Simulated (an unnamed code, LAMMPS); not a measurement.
## Liquid mixture of sulfolane and H2O at 300 K (192 atoms): cheaper and dearer calculations compared

One fixed geometry of liquid mixture of sulfolane and H2O at 300 K (192 atoms) is solved on a ladder of settings. A setting counts as converged where the r.m.s. difference of forces stays under 1 % of the r.m.s. force.

Calculated with the unnamed code; Kohn-Sham DFT, PBE+D3(BJ), PAW (set soft_2), plane waves.

## (1) Set-up

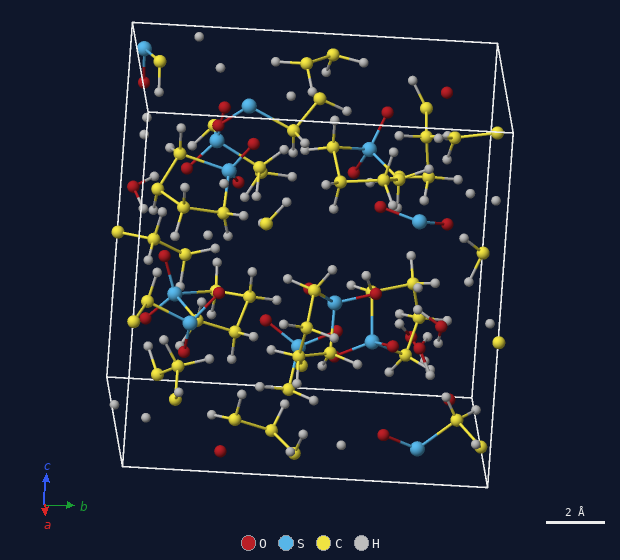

The cell as given, slightly off an axis (oxygen red, sulfur blue, carbon yellow, hydrogen light grey). Bonds to atoms that aren't drawn are left out. Some periodic images of atoms are drawn too.

The cell holds 192 atoms: 28 O, 12 S, 48 C and 104 H. Cell: a = 12.640 Å, b = 12.640 Å, c = 12.640 Å, α = 90.0°, β = 90.0°, γ = 90.0°. 12 sulfolane, 4 H2O placed at random, at 1.25 g/cm³; overlaps pushed apart, then 10 ps at 450 K with MMFF94 bonds, angles, torsions, charges and radii (Halgren, J. Comput. Chem. 17, 490 (1996)) in harmonic and 12-6 forms; SPC/E water (Berendsen, Grigera and Straatsma, J. Phys. Chem. 91, 6269 (1987)). Snapshot after 20 ps at 300 K and fixed volume.

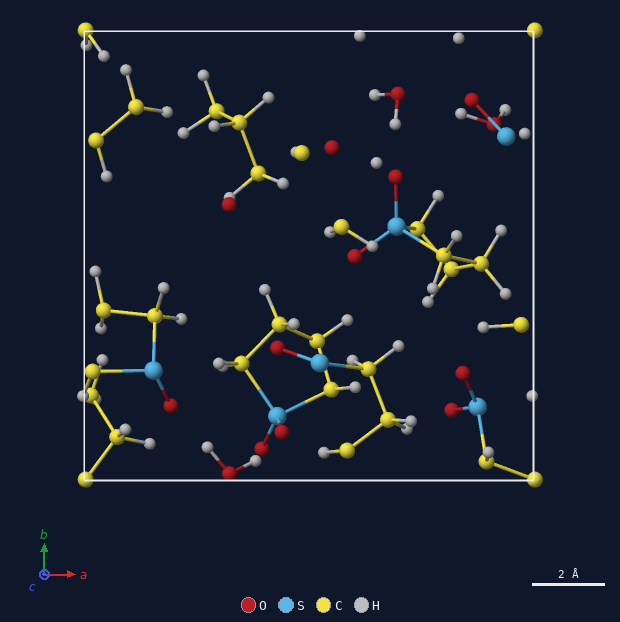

A slice 6 Å thick through the middle of the cell. Bonds to atoms that aren't drawn are left out.

Before any run, some limits are plain. The network of contacts between molecules at the start is that of the classical potential that made the cell, and needn't be the one that DFT or experiment would give. The density was typed from a rule of thumb and may lie off the real one at this temperature. Sampling is at Γ alone, for a cell whose shortest periodic width is 13 Å.

## (2) How the cell was made

A classical potential makes the cell.

This step: classical MD, MMFF94 bonds, angles, torsions, charges and radii (Halgren, J. Comput. Chem. 17, 490 (1996)) in harmonic and 12-6 forms; SPC/E water (Berendsen, Grigera and Straatsma, J. Phys. Chem. 91, 6269 (1987)) (LAMMPS 22 Jul 2025 - Update 4).

in.lmp

```
# liquid mixture of sulfolane and H2O
units real
atom_style full
boundary p p p
bond_style harmonic
angle_style harmonic
dihedral_style opls
improper_style harmonic
special_bonds lj 0 0 0.5 coul 0 0 0.75
read_data data.lmp
neigh_modify delay 0 every 1 check yes one 4000
comm_modify cutoff 12.0
timestep 0.5
thermo_style custom step time temp pe press density
thermo_modify norm yes
# push overlapping molecules apart
pair_style soft 2.6
pair_coeff * * 0.0
variable a equal ramp(1,60)
fix ad all adapt 1 pair soft a * * v_a
velocity all create 450 5276 mom yes dist gaussian
fix lim all nve/limit 0.03
fix lan all langevin 450 450 50 5277 zero yes
thermo 1000
run 3000 post no
unfix ad
pair_style lj/cut/coul/long 9.0
pair_modify mix arithmetic tail yes
pair_coeff 1 1 0.0763 3.0960   # O
pair_coeff 2 2 0.2681 3.4180   # S
pair_coeff 3 3 0.0678 3.3680   # C
pair_coeff 4 4 0.0216 2.5400   # H
pair_coeff 5 5 0.1553 3.1660   # O
pair_coeff 6 6 0.0000 1.0000   # H
# [... 19 lines left out ...]
compute msd all msd com yes
thermo 5000
fix md all nvt temp 300 300 100
run 20000 post no
print "== T300: mean square displacement over the hold $(c_msd[4]:%.2f) A^2"
unfix md
uncompute msd
write_dump all custom T300.dump id type xs ys zs modify sort id
```

On the command line:

```
> lmp -in in.lmp -log none -nocite
```

Numbers of over 12 decimals in the logs are rounded to 6 here.

What it wrote:

```text
LAMMPS (22 Jul 2025 - Update 4)
Reading data file ...
  orthogonal box = (0 0 0) to (12.6398 12.6398 12.6398)
  192 atoms
  orthogonal box = (0 0 0) to (12.6398 12.6398 12.6398)
  188 bonds
  364 angles
  492 dihedrals
   Step          Time           Temp          PotEng         Press         Density
         0   0              450            0.43640294    -897.26852      1.2449997
      1000   500            426.84759      1.6313204      27749.663      1.2449997
      2000   1000           412.08604      1.595537       33763.913      1.2449997
      3000   1500           424.82706      1.6793197      20209.284      1.2449997
[... 29 lines left out ...]
   Step          Time           Temp          PotEng         Press         Density
[... 4 lines left out ...]
   Step          Time           Temp          PotEng         Press         Density
[... 2 lines left out ...]
     25000   24000          326.00848     -0.2437706      2713.6044      1.2449997
     30000   29000          301.63327     -0.21970848    -2143.6368      1.2449997
     35000   34000          279.27996     -0.24915939    -3478.7398      1.2449997
     37000   36000          298.16701     -0.30408799     12560.639      1.2449997
== T300: mean square displacement over the hold 4.08 A^2
```

The input also reads data.lmp (atoms, bonds and types; not printed here).

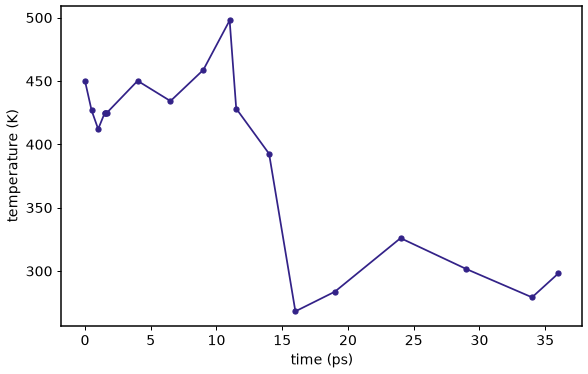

Temperature, plotted against time.

## (3) Plane-wave single point

This run is the reference for what follows, at a cutoff of 420 eV.

input.yaml

```yaml
crystal:
  lattice:
    - [12.6398, 0.0, 0.0]
    - [0.0, 12.6398, 0.0]
    - [0.0, 0.0, 12.6398]
  atoms:
    - { symbol: O, position: [0.74071, 0.21005, 0.9088] }
    - { symbol: S, position: [0.78569, 0.28749, 0.97956] }
    - { symbol: O, position: [0.88695, 0.27081, 0.03065] }
    - { symbol: C, position: [0.68619, 0.3164, 0.07236] }
    - { symbol: C, position: [0.64526, 0.42072, 0.0369] }
    - { symbol: C, position: [0.74127, 0.48159, 0.00056] }
    - { symbol: C, position: [0.79001, 0.4131, 0.91885] }
    - { symbol: H, position: [0.62517, 0.25599, 0.06656] }
    - { symbol: H, position: [0.71884, 0.32849, 0.1518] }
    - { symbol: H, position: [0.60155, 0.45439, 0.1024] }
    - { symbol: H, position: [0.59384, 0.41154, 0.96656] }
    - { symbol: H, position: [0.71879, 0.55917, 0.96462] }
    - { symbol: H, position: [0.79732, 0.49894, 0.06903] }
    - { symbol: H, position: [0.8726, 0.44162, 0.90603] }
    - { symbol: H, position: [0.74743, 0.41891, 0.84617] }
    - { symbol: O, position: [0.55134, 0.74086, 0.26961] }
    - { symbol: S, position: [0.44809, 0.69, 0.25317] }
    - { symbol: O, position: [0.42896, 0.59053, 0.20134] }
    - { symbol: C, position: [0.36626, 0.7887, 0.20078] }
    - { symbol: C, position: [0.29466, 0.82201, 0.29039] }
    - { symbol: C, position: [0.34506, 0.79656, 0.39724] }
    - { symbol: C, position: [0.3875, 0.68358, 0.37814] }
    - { symbol: H, position: [0.4126, 0.85596, 0.17511] }
    - { symbol: H, position: [0.31799, 0.75035, 0.13848] }
    - { symbol: H, position: [0.22094, 0.77327, 0.2792] }
    - { symbol: H, position: [0.26535, 0.90153, 0.27937] }
    - { symbol: H, position: [0.41014, 0.85243, 0.41857] }
    - { symbol: H, position: [0.28937, 0.78872, 0.46162] }
    - { symbol: H, position: [0.3236, 0.62935, 0.37745] }
    - { symbol: H, position: [0.44277, 0.66092, 0.43687] }
    - { symbol: O, position: [0.81829, 0.15637, 0.28662] }
    - { symbol: S, position: [0.87597, 0.16366, 0.38305] }
    [... 154 atom lines left out ...]
    - { symbol: O, position: [0.9125, 0.79211, 0.35809] }
    - { symbol: H, position: [0.93737, 0.82493, 0.29053] }
    - { symbol: H, position: [0.83881, 0.81635, 0.37362] }
    - { symbol: O, position: [0.32324, 0.01508, 0.61916] }
    - { symbol: H, position: [0.38141, 0.0436, 0.57375] }
    - { symbol: H, position: [0.27438, 0.0739, 0.63946] }
kpoints:
  mp_grid: { grid: [1, 1, 1] }
hamiltonian:
  xc: pbe
  dispersion: d3bj
scf:
  occupations: { method: fixed }
output:
  forces: true
  stress: true
  populations: true
  dos:
    method: { smearing: { sigma: 0.1 } }
    de: 0.1
    projected: { site_lists: { C: [C], H: [H], O: [O], S: [S] } }
  eigenvalues: true
  write_density: true
  write_potential: true
  volumetric_format: npy
```

On the command line:

```
> dft run input.yaml --threads 8 --pin off --max-ram 15872MiB --backend cpu --events-out ev --progress --plain --runs-dir out
```

What it wrote:

```text
Engine: dft, x86_64-unknown-linux-gnu
Pseudopotentials: kind: paw
Pseudopotential: O, paw, valence charge 6, recommended cutoff 420 eV (normal), O.paw
Pseudopotential: S, paw, valence charge 6, recommended cutoff 420 eV (normal), S.paw
Pseudopotential: C, paw, valence charge 4, recommended cutoff 420 eV (normal), C.paw
Pseudopotential: H, paw, valence charge 1, recommended cutoff 420 eV (normal), H.paw
[... 5 lines on functional and potentials left out ...]
Crystal: 192 atoms, lattice volume = 2019.392 Å³
Basis set: ecut = 420 eV, 39607 PW (Γ), exchange–correlation on 180×180×180 points (8 copies of the dense FFT grid, shifted against one another)
Bands: 460, of which v1, the nominal top of the filled ones, is band 268 counted from 1 (267 counted from 0)
Symmetry: 1 space group operations
Space group: P1 (ITA 1), of the structure as read, at distance tolerance 1.3e-4 Å
k-points: 1
[... 9 lines on functional and potentials left out ...]
Initial density: superposition of atomic densities (neutral atoms: chi_scale 0, normalization atom), corrected by the library's trained network
Initial wavefunctions: pseudopotential atomic-orbital guess
Functional: x = pbe(κ = 0.804, μ = 0.219515), c = pbe(β = 0.066725)
SCF iter   1: F=—  HF=-40413.819100 eV  |F-HF|=—  |Δ(HF+E_count)|=         —  Δρ=6.92e-3  dr2=1.29e0  ethr=1.77e-3  ⟨swp⟩=5.0  Hψ=1729  notcnv=0  defer=189
preconditioner: auto → Resta (q_TF=auto, 2.187 Å⁻¹)  ε∞=2.5  [insulator: Δε(μ)=4.697 eV  Ē_g=15.417 eV  n_scr=364 (ndim 8)  ℏωp=18.7 eV  f_vac=0.238  ε∞_Penn≈2.5]
SCF iter   2: F=—  HF=-40413.452667 eV  |F-HF|=—  |Δ(HF+E_count)|=   3.66e-1  Δρ=3.97e-3  dr2=2.28e-1  ethr=2.40e-4  ⟨swp⟩=2.0  Hψ=781  notcnv=0  defer=189
SCF iter   3: F=—  HF=-40413.430229 eV  |F-HF|=—  |Δ(HF+E_count)|=   2.24e-2  Δρ=1.51e-3  dr2=6.08e-2  ethr=4.26e-5  ⟨swp⟩=3.0  Hψ=546  notcnv=0  defer=190
SCF iter   4: F=—  HF=-40413.425977 eV  |F-HF|=—  |Δ(HF+E_count)|=   4.25e-3  Δρ=5.35e-4  dr2=8.25e-3  ethr=1.14e-5  ⟨swp⟩=3.0  Hψ=406  notcnv=0  defer=190
SCF iter   5: F=—  HF=-40413.425029 eV  |F-HF|=—  |Δ(HF+E_count)|=   9.48e-4  Δρ=2.33e-4  dr2=1.37e-3  ethr=1.54e-6  ⟨swp⟩=3.0  Hψ=541  notcnv=0  defer=190
SCF iter   6: F=—  HF=-40413.424890 eV  |F-HF|=—  |Δ(HF+E_count)|=   1.39e-4  Δρ=1.35e-4  dr2=3.67e-4  ethr=2.56e-7  ⟨swp⟩=2.0  Hψ=545  notcnv=0  defer=190
SCF iter   7: F=—  HF=-40413.424846 eV  |F-HF|=—  |Δ(HF+E_count)|=   4.38e-5  Δρ=3.02e-5  dr2=2.27e-5  ethr=6.84e-8  ⟨swp⟩=2.0  Hψ=532  notcnv=0  defer=189
SCF iter   8: F=—  HF=-40413.425349 eV  |F-HF|=—  |Δ(HF+E_count)|=   5.03e-4  Δρ=1.77e-5  dr2=6.50e-6  ethr=4.23e-9  ⟨swp⟩=2.0  Hψ=728  notcnv=0  defer=188
SCF iter   9: F=—  HF=-40413.425348 eV  |F-HF|=—  |Δ(HF+E_count)|=   1.29e-6  Δρ=5.66e-6  dr2=6.89e-7  ethr=1.21e-9  ⟨swp⟩=2.0  Hψ=543  notcnv=0  defer=188
SCF iter  10: F=—  HF=-40413.425348 eV  |F-HF|=—  |Δ(HF+E_count)|=   1.88e-8  Δρ=2.45e-6  dr2=1.23e-7  ethr=1.29e-10  ⟨swp⟩=2.0  Hψ=543  notcnv=0  defer=188
SCF iter  11: F=-40413.425348 eV  HF=-40413.425348 eV  |F-HF|=1.01e-8  |Δ(HF+E_count)|=   7.00e-9  Δρ=1.04e-6  dr2=2.18e-8  ethr=1.87e-11  ⟨swp⟩=24.0  Hψ=4586  notcnv=0
SCF 1 converged in 11 iterations: F = -40413.425348 eV  dr2 = 2.18e-8
  greatest PAW one-centre occupation: 0.882 electrons in one spin orbital (limit 2), on the O atom at site 60 (counted from 0), in its partial waves of l = 0
WARN: The input density's exchange-correlation potential varies sharply where the density is thin. Do not read a vacuum level from v_tot or v_xc, or from such a field of the output density. On a cell that repeats whose density bears no net charge and no dipole along the vacuum's axis use v_es (v_loc + v_h of the components); [...]
SCF converged after 11 iterations
Free energy (F): -40413.425348 eV
Harris-Foulkes:  -40413.425348 eV  (|F-HF|=1.01e-8)
Internal energy: -40413.425348 eV  (E = F + TS)
E sigma→0 (E₀):  -40413.425348 eV
Fermi energy:    -0.172641 eV
--- Per-component energies (eV) ---
  E_band       = -4013.876621
  E_kinetic    = 12236.283421
  E_local      = -38818.293346  (includes V_loc(G=0)·N_el)
  E_nonlocal   = 3154.444518
  E_hartree    = 14355.712480
  E_xc         = -6520.115904
  E_vxc        = -7809.673878  (∫ρ·V_xc dr)
  E_paw        = -16478.885742  (= ΣΔE_a)
  E_vpaw       = -1487.989032  (= ΣTr[D̂ρ^β])
  E_aug_tail   = -0.072651  (compensation charges beyond the density's cutoff)
  E_ewald      = -8331.025082
  E_disp       = -11.473041  (pairwise vdW)
  E_smearing   = -0.000000  (= −TS)
  E_closure    = -0.000000  (closes the sum)
  Σ components = -40413.425348   (vs F -40413.425348, Δ=0.00e0)
--- Forces (eV/Å), atoms counted from 1 ---
  atom   1  O      0.20538346    -0.90136896    -0.76036540
  atom   2  S      0.29748399    -0.39133930    -0.28118045
  atom   3  O      0.71984296    -0.34811723     0.25848767
  atom   4  C     -0.32523325    -0.12906633     0.78091588
  atom   5  C     -0.85152795     0.66997855    -0.55998082
  atom   6  C     -0.20323165     2.29092254     0.99502186
  atom   7  C      2.00050569     1.06535016    -0.02781061
  atom   8  H      0.12718714    -0.42320830     0.26545551
  atom   9  H      0.15894448    -0.63754930    -0.04496420
  atom  10  H     -0.36654265     0.60022728     0.07818008
  atom  11  H     -0.09041514    -0.01408109     0.46484590
  atom  12  H      0.25244391    -0.44066061     0.50075599
  atom  13  H     -0.68669178    -0.20854387    -0.92304280
  atom  14  H     -0.40840628    -0.71502867    -0.11501304
[...]
atom 191  H     -1.40089780    -0.15855157     0.60783883
  atom 192  H      0.94823189    -0.63786487    -0.55137029
  max |Σ_I F_I| component: 4.45e-5 eV/Å
--- Stress (GPa, compression-positive) ---
        3.955888      -0.148001       0.095110
       -0.148002       5.003802      -0.671637
        0.095111      -0.671637       3.682017
  P = ⅓ Tr σ = 4.2139 GPa (42.139 kbar)
--- Band table (eV) ---
  k-point 0: bands = ["-22.9577", "-22.5548", "-22.4903", "-22.4692", [... 444 levels ...], "11.5126", "11.5404", "11.5694", "11.6142", "11.6429", "11.6864", "11.6939", "11.7107", "11.7658", "11.8209", "11.8277", "11.8630"]
--- Löwdin populations: 192 sites ---
  site symbol       q [e]
     0      O      6.7553
     1      S      3.8735
     2      O      6.7591
[...]
191      H      0.6215
  spilling = 0.018122 (of n_electrons = 536.000000)
```

Elapsed: 9.6 s, on 8 threads of Intel Xeon 6975P-C (Granite Rapids), shared host; peak memory 3 GiB; 70 s of CPU time.

The column dr2 measures how far the density is from self-consistency, as an energy; F and HF (Harris–Foulkes) agree once it is small.

The program notes that the exchange-correlation potential is rough where the density is thin.

The run gave:

```
free energy                                      : -40413.4253 eV
free energy per atom                             : -210.4866 eV/atom
SCF cycles                                       : 11
pressure                                         : 4.214 GPa
r.m.s. force component                           : 0.9113 eV/Å
longest force                                    : 3.844 eV/Å
Fermi energy                                     : -0.1726 eV
gap (highest filled to lowest empty level) : 4.736 eV
spilling of the projection                       : 0.01812
```

The r.m.s. force component of 0.91 eV/Å and the pressure of 4.2 GPa set the scale for the differences below.

## (4) Dispersion off

The dispersion term is taken out, to show its share in the forces. Such a term doesn't depend on the density, so the levels stay.

This step: Kohn-Sham DFT, PBE, PAW (set soft_2), plane waves (unnamed code).

input.yaml, the sections that differ from step 3:

```yaml
hamiltonian:
  xc: pbe
output:
  forces: true
  stress: true
  populations: true
  dos:
    method: { smearing: { sigma: 0.15 } }
    de: 0.1
    projected: { site_lists: { C: [C], H: [H], O: [O], S: [S] } }
  eigenvalues: true
# crystal, kpoints, scf: as in step 3
```

What it wrote:

```text
[...]
Crystal: 192 atoms, lattice volume = 2019.392 Å³
Basis set: ecut = 420 eV, 39607 PW (Γ), exchange–correlation on 180×180×180 points (8 copies of the dense FFT grid, shifted against one another)
Bands: 460, of which v1, the nominal top of the filled ones, is band 268 counted from 1 (267 counted from 0)
Symmetry: 1 space group operations
[...]
k-points: 1
[...]
SCF iter   1: F=—  HF=-40402.346059 eV  |F-HF|=—  |Δ(HF+E_count)|=         —  Δρ=6.92e-3  dr2=1.29e0  ethr=1.77e-3  ⟨swp⟩=5.0  Hψ=1729  notcnv=0  defer=189
[...]
SCF iter  10: F=—  HF=-40401.952306 eV  |F-HF|=—  |Δ(HF+E_count)|=   1.88e-8  Δρ=2.45e-6  dr2=1.23e-7  ethr=1.29e-10  ⟨swp⟩=2.0  Hψ=543  notcnv=0  defer=188
SCF iter  11: F=-40401.952306 eV  HF=-40401.952306 eV  |F-HF|=1.01e-8  |Δ(HF+E_count)|=   7.00e-9  Δρ=1.04e-6  dr2=2.17e-8  ethr=1.87e-11  ⟨swp⟩=18.0  Hψ=3492  notcnv=0
SCF 1 converged in 11 iterations: F = -40401.952306 eV  dr2 = 2.17e-8
[...]
SCF converged after 11 iterations
Free energy (F): -40401.952306 eV
[...]
Internal energy: -40401.952306 eV  (E = F + TS)
E sigma→0 (E₀):  -40401.952306 eV
Fermi energy:    -0.172641 eV
[...]
Σ components = -40401.952306   (vs F -40401.952306, Δ=0.00e0)
--- Forces (eV/Å), atoms counted from 1 ---
  atom   1  O      0.21407033    -0.90345839    -0.75168568
  atom   2  S      0.29774559    -0.38501492    -0.27184461
  atom   3  O      0.71739532    -0.35355907     0.25648524
  atom   4  C     -0.32562375    -0.13046974     0.77200261
[...]
atom 192  H      0.94836856    -0.64169072    -0.55515052
  max |Σ_I F_I| component: 4.98e-5 eV/Å
--- Stress (GPa, compression-positive) ---
        4.853073      -0.141294       0.116442
       -0.141294       5.901581      -0.665117
        0.116442      -0.665117       4.593562
  P = ⅓ Tr σ = 5.1161 GPa (51.161 kbar)
--- Band table (eV) ---
[...]
--- Löwdin populations: 192 sites ---
  site symbol       q [e]
     0      O      6.7553
     1      S      3.8735
     2      O      6.7591
[...]
191      H      0.6215
  spilling = 0.018122 (of n_electrons = 536.000000)
```

The job ended after 9.1 s (8 threads; peak memory 3 GiB).

Forces differ from the reference by 5.1 meV/Å r.m.s., 0.56 % of their size; the pressure by +0.90 GPa.

## (5) Accuracy high

The program's preset is set to high. The cutoff stays at 420 eV, so this doesn't test the plane-wave basis.

This step: Kohn-Sham DFT, PBE+D3(BJ), PAW (set soft_2), plane waves (unnamed code).

Changes to input.yaml since step 4:

```diff
@@ -11,2 +11,3 @@
   xc: pbe
+  dispersion: d3bj
 scf:
@@ -18,3 +19,3 @@
   dos:
-    method: { smearing: { sigma: 0.15 } }
+    method: { smearing: { sigma: 0.1 } }
     de: 0.1
@@ -22 +23,2 @@
   eigenvalues: true
+accuracy: high
```

What it wrote:

```text
[...]
Crystal: 192 atoms, lattice volume = 2019.392 Å³
Basis set: ecut = 420 eV, 39607 PW (Γ), exchange–correlation on 200×200×200 points (8 copies of the dense FFT grid, shifted against one another)
Bands: 460, of which v1, the nominal top of the filled ones, is band 268 counted from 1 (267 counted from 0)
Symmetry: 1 space group operations
[...]
k-points: 1
[...]
SCF iter   1: F=—  HF=-40413.819386 eV  |F-HF|=—  |Δ(HF+E_count)|=         —  Δρ=6.92e-3  dr2=1.29e0  ethr=1.77e-3  ⟨swp⟩=5.0  Hψ=1729  notcnv=0  defer=189
[...]
SCF iter  12: F=—  HF=-40413.425348 eV  |F-HF|=—  |Δ(HF+E_count)|=  2.11e-10  Δρ=4.74e-7  dr2=4.37e-9  ethr=3.96e-12  ⟨swp⟩=2.0  Hψ=543  notcnv=0
SCF iter  13: F=-40413.425348 eV  HF=-40413.425348 eV  |F-HF|=8.73e-11  |Δ(HF+E_count)|=    0.00e0  Δρ=1.35e-7  dr2=4.25e-10  ethr=1.00e-12  ⟨swp⟩=4.0  Hψ=1149  notcnv=0
SCF 1 converged in 13 iterations: F = -40413.425348 eV  dr2 = 4.25e-10
[...]
SCF converged after 13 iterations
Free energy (F): -40413.425348 eV
[...]
Internal energy: -40413.425348 eV  (E = F + TS)
E sigma→0 (E₀):  -40413.425348 eV
Fermi energy:    -0.172587 eV
[...]
Σ components = -40413.425348   (vs F -40413.425348, Δ=0.00e0)
--- Forces (eV/Å), atoms counted from 1 ---
  atom   1  O      0.20538167    -0.90137518    -0.76037031
  atom   2  S      0.29747679    -0.39134293    -0.28118474
  atom   3  O      0.71983682    -0.34811734     0.25848518
  atom   4  C     -0.32523125    -0.12905896     0.78091904
[...]
atom 192  H      0.94820448    -0.63782520    -0.55135971
  max |Σ_I F_I| component: 9.55e-6 eV/Å
--- Stress (GPa, compression-positive) ---
        3.955897      -0.148004       0.095097
       -0.148004       5.003822      -0.671636
        0.095098      -0.671635       3.682025
  P = ⅓ Tr σ = 4.2139 GPa (42.139 kbar)
--- Band table (eV) ---
[...]
--- Löwdin populations: 192 sites ---
  site symbol       q [e]
     0      O      6.7553
     1      S      3.8735
     2      O      6.7591
[...]
191      H      0.6215
  spilling = 0.018122 (of n_electrons = 536.000000)
```

It took 10 s on 8 threads; peak memory 3.1 GiB.

Forces differ from the reference by 0.008 meV/Å r.m.s., 8.0e-4 % of their size, well within a tolerance of 1 %.

(Part 1 of 3 ends here.)

[Logs are printed without paths, hosts, clocks, repeated set-up lines and the standing remarks that a program may print on its own settings, such as how far it seeks lower states.]

[Hosts, paths, dates, database ids (printed as entryN), source tags and the programs' standing remarks are cut or masked in the printed files.]

[The MMFF94 radii named for the starting cell were scaled by 0.96; in molecules described by MMFF94, hydrogen bound to N, O or S took a small fixed 12-6 site in their place.]
